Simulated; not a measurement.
# The substitutional impurity Ge_Li in LiF (Fm-3m) at charge 0, part 2 of 2

Aim: the structure, spin and electronic states of Ge_Li in LiF (Fm-3m) with charge 0. The model is a cell of 54 host atoms with 1 Li taken out and 1 Ge put in.

Plane-wave PAW DFT, PBEsol; relaxation and single points of a defect supercell.

So far: The starting structure; Relaxing the atoms, PBEsol.

### 2. Relaxing the atoms, PBEsol (continued)

Level of this step: plane-wave PAW DFT, PBEsol; relaxation of all atoms of a defect supercell; PAW set soft_1.

Step by step:

```
step  energy less that of the first step (eV)  largest force component (eV/Å)
   1                                   0.0000                          4.1256
   2                                  -2.3805                          2.6666
   3                                  -3.3935                          0.3740
   4                                  -3.4880                          0.2091
   5                                  -3.4548                          0.4362
   6                                  -3.5586                          0.0976
   7                                  -3.5673                          0.1671
   8                                  -3.5789                          0.0548
   9                                  -3.5743                          0.1514
  10                                  -3.5870                          0.0585
  11                                  -3.5846                          0.1566
  12                                  -3.5902                          0.0225
  13                                  -3.5912                          0.0139
```

Relaxation steps 5, 9, 11 were tried and not accepted.

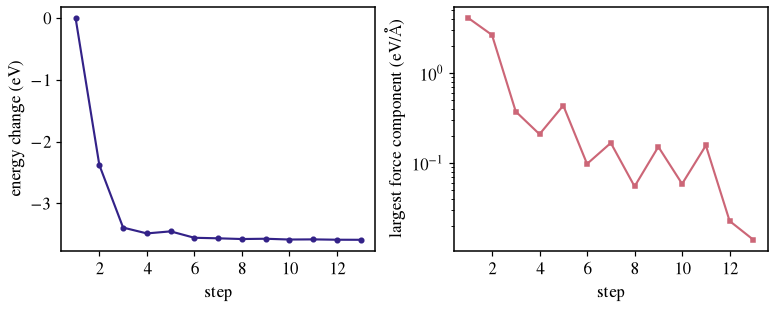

Energy and largest force along the relaxation.

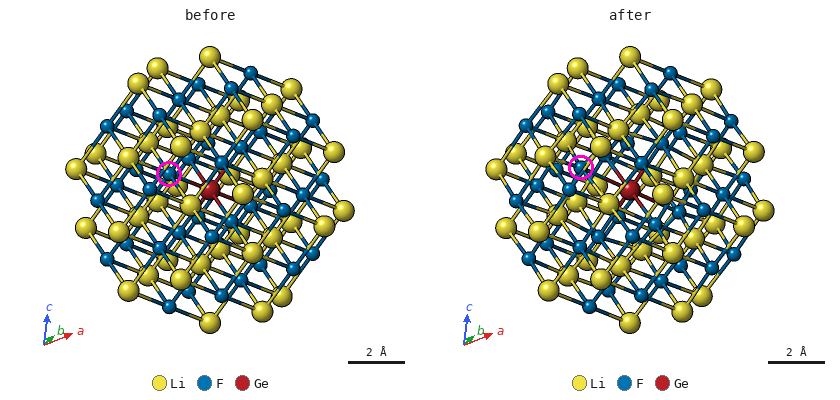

Before and after: the atoms that start within 5 Å of the centre. F28, which moves most, is ringed if it is among them.

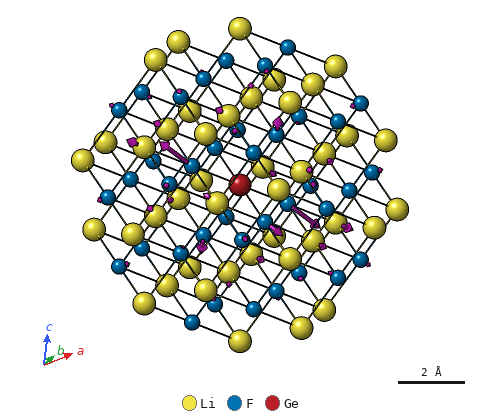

Displacements in the relaxation from the typed sites near the centre, exaggerated, the mean shift taken out; the longest in the cell stands for 0.45 Å.

The atoms that moved most (Å, from the sites as typed, ahead of the random displacement, the mean shift of all atoms taken out):

| atom | dx | dy | dz | length |
| --- | --- | --- | --- | --- |
| F28 | 0.073 | 0.078 | -0.441 | 0.453 |
| F50 | -0.075 | -0.078 | 0.438 | 0.451 |
| F32 | 0.013 | -0.167 | 0.106 | 0.198 |
| F46 | -0.014 | 0.165 | -0.104 | 0.195 |
| F44 | -0.165 | 0.012 | 0.101 | 0.194 |
| F34 | 0.166 | -0.012 | -0.099 | 0.193 |
| Li29 | 0.001 | 0.001 | -0.165 | 0.165 |
| Li1 | -0.002 | -0.003 | 0.163 | 0.163 |

The largest force component ends at 0.0139 eV/Å, within the tolerance of 0.02 eV/Å. The energy fell by 3.59 eV, counted from the randomly displaced start.

Neighbours of Ge51 at the end:

```
atom  distance (Å)
 F34         2.170
 F46         2.171
 F32         2.172
 F44         2.172
 F50         2.444
 F28         2.445
Li33         2.863
Li45         2.866
Li15         2.866
Li39         2.869
Li53         2.901
Li49         2.902
Li21         2.903
 Li9         2.906
Li35         2.910
Li37         2.913
```

### 3. Single point on the relaxed structure

The relaxed structure is kept and the sampling changed to a 2×2×2 shifted mesh. This run also reports how far each state near the gap is spread, and the spin density at the nuclei.

The sampling is now a 2×2×2 shifted mesh.

File q0_M1.point/input.yaml:

```yaml
crystal:
  checkpoint: "../q0_M1.relax.run"
  host: checkpoint
basis:
  ecutwfc: 420
  xc_grid: 2
hamiltonian:
  xc: pbesol
  pseudopotentials: { kind: paw, paw: { folder: soft_1 }, xc_functional: pbe }
kpoints:
  mp_grid: { grid: [2, 2, 2], shift: [0.5, 0.5, 0.5] }
magnetization:
  spin_polarized: true
  initial_magnetization: 1
  spin_locking: { lock_magnetization: hard }
scf:
  occupations: { method: fermi_dirac, width: 0.01 }
  max_iter: 60
output:
  forces: true
  eigenvalues: true
  charged_corrections:
    epsilon: 2.09
    static_epsilon: 9.46
    defect_position: [0.666667, 0.666667, 0.333333]
  eigenstates: { localisation: true }
  populations: true
  efg: {}
checkpoint:
  read: "../q0_M1.relax.run"
  write: "../q0_M1.point.run"
  compress: false
  write_wavefunctions: false
  write_every: 100000
```

Launch:

```sh
$ dft run input.yaml --threads 4 --pin off --max-ram 7536MiB --backend cpu --events-out ev --progress --plain --runs-dir out
```

Numbers of over 12 decimals in the logs are rounded to 6 here.

Log:

```text
[...]
crystal.checkpoint: the structure is that of <dir>, a `relax` run, at its step 13: its result, under pbesol at a charge of 0 e; 54 atoms read, 0 with a starting moment; crystal.structure_sha256 for this input is
[...]
Crystal: 54 atoms, lattice volume = 434.138 Å³
Basis set: ecut = 420 eV, 8441 PW (Γ), exchange–correlation on 120×120×120 points (8 copies of the dense FFT grid, shifted against one another)
Bands: 195, of which v1, the nominal top of the filled ones, is band 141 counted from 1 (140 counted from 0)
Symmetry: 1 space group operations
[...]
k-points: 4 of 8 (time reversal used)
[...]
Stability of the state it starts from, as read at its close in the collinear treatment: not read negative (Ritz values of 1 − χ₀K, real part plus size of imaginary part, from 1.0 to 1.1, by its mixing steps under no symmetry); [...]
Starting moments: Σ|m| = 1 μB on 54 of 54 sites; this step starts from the density that it was given
[...]
iter 1 solved again at ethr=9.35e-7 eV; its pass at ethr=3.10e-3 eV (dr2=2.63e-3 eV) is discarded
[...]
SCF iter   7: F=-31219.848023 eV  HF=-31219.848023 eV  |F-HF|=6.55e-11  |Δ(HF+E_count)|=   5.40e-9  Δρ=5.36e-7 (↑5.36e-7 ↓4.56e-7)  dr2=2.70e-9  dr2_m=2.05e-10  M=1.000 μB ∫|m|=1.035 μB  ethr=1.19e-11  ⟨swp⟩=3.0  Hψ=3376  notcnv=0
SCF 1 converged in 7 iterations: F = -31219.848023 eV  dr2 = 2.70e-9
[...]
SCF converged after 7 iterations
[...]
Magnetization: 1.0000 μB (141.0000 up, 140.0000 down)
Absolute magnetization: 1.0413 μB (∫|ρ↑−ρ↓|, with the PAW one-centre terms)
[...]
Per-site moments (μB) at R_I (Å): [(0.00171603, 0.714430), (-2.858683328907706e-5, 0.802891), (8.723582462921036e-5, 0.823787), [... 51 left out ...]
Free energy (F): -31219.848023 eV
[...]
Internal energy: -31219.848023 eV  (E = F + TS)
E sigma→0 (E₀):  -31219.848023 eV
Fermi energy:    8.415969 (↑ 8.615180, ↓ 6.438101) eV
[...]
--- Forces (eV/Å), atoms counted from 1 ---
  atom   1  Li    -0.00080076    -0.00046048    -0.01125743
  atom   2  F     -0.00133706    -0.00112616     0.00556087
  [... 12 atoms left out ...]
  atom  15  Li    -0.00361552    -0.00511082    -0.00035075
  [... 12 atoms left out ...]
  atom  28  F     -0.01640044    -0.01541496    -0.05633786
  [... 3 atoms left out ...]
  atom  32  F     -0.00110563    -0.01638536    -0.02924989
  atom  33  Li     0.00415488    -0.00027468    -0.00193682
  atom  34  F      0.02714772    -0.00032144     0.01983314
  [... 9 atoms left out ...]
  atom  44  F     -0.02017757    -0.00074358    -0.03123659
  atom  45  Li     0.00161585    -0.00049101    -0.00076270
  atom  46  F      0.00397094     0.02712829     0.02303230
  [... 3 atoms left out ...]
  atom  50  F      0.01818647     0.01902553     0.06792554
  atom  51  Ge    -0.00456823    -0.00097085     0.00924200
  [... 3 atoms left out ...]
  max |Σ_I F_I| component: 1.29e-7 eV/Å
--- PAW observables at the nuclei: V_zz in 10²¹ V/m², potentials from the cell's mean, atoms counted from 1 ---
  [... 28 lines on atoms farther from the defect left out ...]
  atom  15  Li V_zz =    +0.053834   η = 0.2012   by run symmetry: allowed
            electrostatic potential = -167.076476 V   contact ρ = 92.990482 e/Å³   contact ρ_s (e/Å³): all electrons +0.033470, valence +0.033310
  [... 24 lines on atoms farther from the defect left out ...]
  atom  28  F  V_zz =    -3.224389   η = 0.0608   by run symmetry: allowed
[...]
atom  32  F  V_zz =    -2.283407   η = 0.9848   by run symmetry: allowed
[...]
atom  33  Li V_zz =    +0.054115   η = 0.1774   by run symmetry: allowed
[...]
atom  34  F  V_zz =    -2.292730   η = 0.9936   by run symmetry: allowed
[...]
atom  44  F  V_zz =    -2.270697   η = 0.9927   by run symmetry: allowed
[...]
atom  45  Li V_zz =    +0.055209   η = 0.2466   by run symmetry: allowed
[...]
atom  46  F  V_zz =    -2.288185   η = 0.9977   by run symmetry: allowed
[...]
atom  50  F  V_zz =    -3.210894   η = 0.0630   by run symmetry: allowed
[...]
atom  51  Ge V_zz =   -42.260289   η = 0.0090   by run symmetry: allowed
[...]
--- Band table (eV; the first three rows and the last of 8) ---
[...]
[... further k-points left out ...]
--- Löwdin populations: 54 sites ---
  site symbol       q [e]    m [muB]
     0     Li      2.2212     0.0019
     1      F      7.7207    -0.0000
  [... 12 atoms left out ...]
    14     Li      2.2278     0.0076
  [... 12 atoms left out ...]
    27      F      7.6842     0.0533
  [... 3 atoms left out ...]
    31      F      7.6182     0.0089
    32     Li      2.2279     0.0077
    33      F      7.6176     0.0089
  [... 9 atoms left out ...]
    43      F      7.6182     0.0087
    44     Li      2.2278     0.0075
    45      F      7.6178     0.0090
  [... 3 atoms left out ...]
    49      F      7.6840     0.0534
    50     Ge     13.6683     0.7778
  [... 3 atoms left out ...]
  spilling = 0.005697 (of n_electrons = 281.000000)
```

The job ended after 46 s (4 threads of Arm Neoverse V2, shared host; peak memory 2 GiB; 2.9 min of CPU time).

In the SCF lines HF is the Harris–Foulkes energy and dr2 the Hartree energy of the density residual, in eV; the loop may stop once dr2 is under the threshold and the program's other checks hold. Hψ counts applications of the Hamiltonian.

Under PBEsol at a 2×2×2 shifted mesh the largest force component on this structure is 0.07 eV/Å.

From eigenstates.tsv, first k-point; energies on the run's zero. The participation number counts the atoms that a state is spread over, of 54; bands count from 0.

| spin | band | energy (eV) | occupation | participation | largest share on | share |
| --- | --- | --- | --- | --- | --- | --- |
| down | 134 | 1.337 | 1.00 | 20.7 | F50 | 0.10 |
| down | 135 | 1.538 | 1.00 | 14.7 | F28 | 0.14 |
| down | 136 | 1.561 | 1.00 | 11.2 | F28 | 0.17 |
| down | 137 | 1.571 | 1.00 | 10.3 | F50 | 0.20 |
| down | 138 | 1.578 | 1.00 | 10.1 | F28 | 0.19 |
| down | 139 | 3.918 | 1.00 | 5.2 | Ge51 | 0.37 |
| down | 140 | 8.846 | 0.00 | 4.5 | Ge51 | 0.44 |
| down | 141 | 9.578 | 0.00 | 5.8 | Ge51 | 0.38 |
| down | 142 | 9.628 | 0.00 | 5.6 | Ge51 | 0.38 |
| down | 143 | 11.110 | 0.00 | 47.8 | F6 | 0.04 |
| down | 144 | 12.051 | 0.00 | 45.2 | F52 | 0.03 |
| up | 135 | 1.504 | 1.00 | 11.6 | F28 | 0.16 |
| up | 136 | 1.515 | 1.00 | 15.2 | F50 | 0.13 |
| up | 137 | 1.527 | 1.00 | 13.7 | F50 | 0.14 |
| up | 138 | 1.541 | 1.00 | 11.2 | F28 | 0.17 |
| up | 139 | 3.585 | 1.00 | 5.7 | Ge51 | 0.34 |
| up | 140 | 7.914 | 1.00 | 4.3 | Ge51 | 0.45 |
| up | 141 | 9.274 | 0.00 | 5.2 | Ge51 | 0.39 |
| up | 142 | 9.277 | 0.00 | 5.2 | Ge51 | 0.39 |
| up | 143 | 11.094 | 0.00 | 48.1 | F6 | 0.04 |
| up | 144 | 12.026 | 0.00 | 43.2 | F52 | 0.03 |
| up | 145 | 12.167 | 0.00 | 46.1 | F26 | 0.04 |

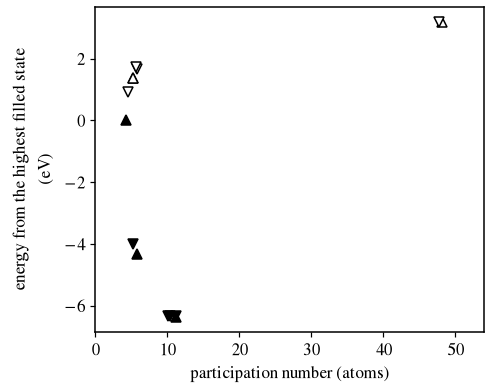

States next to the filling edge at the first k-point: energy against spread. Filled marks are occupied, open marks empty; triangles up and down are the spins.

Under PBEsol at the first k-point of a 2×2×2 shifted mesh, the highest filled state is spin up, spread over 4 of 54 atoms, and the lowest empty one, 0.93 eV above it, is spin down, spread over 4 of 54 atoms.

Löwdin populations of the atoms near the centre, and their excess over far atoms of the same element, which can also hold differences between inequivalent host sites (the log counts sites from 0):

```
atom  distance from the centre (Å)  electrons  excess
Ge51                          0.00     13.668       -
 F32                          2.17      7.618  -0.102
 F44                          2.17      7.618  -0.102
 F34                          2.17      7.618  -0.103
 F46                          2.17      7.618  -0.102
 F50                          2.44      7.684  -0.036
 F28                          2.45      7.684  -0.036
Li33                          2.86      2.228   0.008
```

The largest moments in the atoms' spheres: Ge51 0.20, F50 0.06, F28 0.06, F46 0.01, F32 0.01, F34 0.01 μB.

Contact couplings A = (2/3) μ0 ge μB gN μN ρs / (2S h), for each element's most abundant magnetic isotope:

| atom | isotope | distance from the centre (Å) | contact spin density (e/Å³) | A (MHz) |
| --- | --- | --- | --- | --- |
| F50 | 19F | 2.44 | 1.60 | 998.4 |
| F28 | 19F | 2.45 | 1.59 | 994.4 |
| F52 | 19F | 3.45 | 0.0915 | 57.1 |
| F26 | 19F | 3.44 | 0.0914 | 57.0 |
| Ge51 | 73Ge | 0.00 | -1.64 | 37.9 |
| F46 | 19F | 2.17 | 0.0477 | 29.7 |
| F32 | 19F | 2.17 | 0.0454 | 28.3 |
| F34 | 19F | 2.17 | 0.0416 | 25.9 |
| F44 | 19F | 2.17 | 0.0386 | 24.1 |
| F16 | 19F | 3.47 | 0.0301 | 18.8 |

From the caveats of place-levels on the PBEsol run of this state at a 2×2×2 shifted mesh, each cut to its opening words:

- charge 0 (1 μB): its alignment with the host at atomic sites is doubtful: the cell is too small to show whether the defect's potential has decayed: take a larger one

### 4. What came out

```
charge                                                                 : 0
total moment                                                           : 1.00 μB, locked in the input
energy gained in the first finished relaxation of this state as set up : 3.59 eV, from the randomly displaced start
largest displacement from the ideal sites                              : 0.45 Å
neighbours of Ge51                                                     : F 2.17, F 2.17, F 2.17, F 2.17, F 2.44, F 2.45 Å
move of Ge51 off its site                                              : 0.00 Å
highest filled state at the first k-point                              : spin up, spread over 4 of 54 atoms
lowest empty state at the first k-point                                : 0.93 eV above it, spin down, spread over 4 of 54 atoms
largest contact hyperfine coupling                                     : 998 MHz (19F, F50)
```

What this shows: At charge 0 the cell relaxes by 3.59 eV from its start (a figure that depends in part on that start) in its first finished relaxation; after the last one (PBEsol) atoms stand up to 0.45 Å from the ideal sites; at the first k-point the highest filled state is spread over 4 of 54 atoms and the lowest empty one lies 0.93 eV above it. place-levels (PBEsol) holds charge 0 at 1 μB, and puts (+1/0) at 6.74 eV and (0/−1) at 7.21 eV above the valence top, with a gap of 9.06 eV. The energy fell by 3.591 eV from the randomly displaced start; against the sites as typed, F28 ends farthest off, by 0.45 Å, once the mean shift is taken out. Keep in mind: the images are only 8.5 Å apart; PBEsol makes the gap too small and tends to spread out bound carriers.

[Logs are printed without paths, hosts, clocks, repeated set-up lines and the standing remarks that a program may print on its own settings, such as how far it seeks lower states.]

[Hosts, paths, dates, database ids (printed as entryN), source tags and the programs' standing remarks are cut or masked in the printed files.]

[A defect's name tells the site on which it was built; relaxed atoms can leave that site.]

[For some hosts the program warned that the k-mesh of the response run may be too coarse for force constants and the static dielectric constant; such warnings are not shown here.]
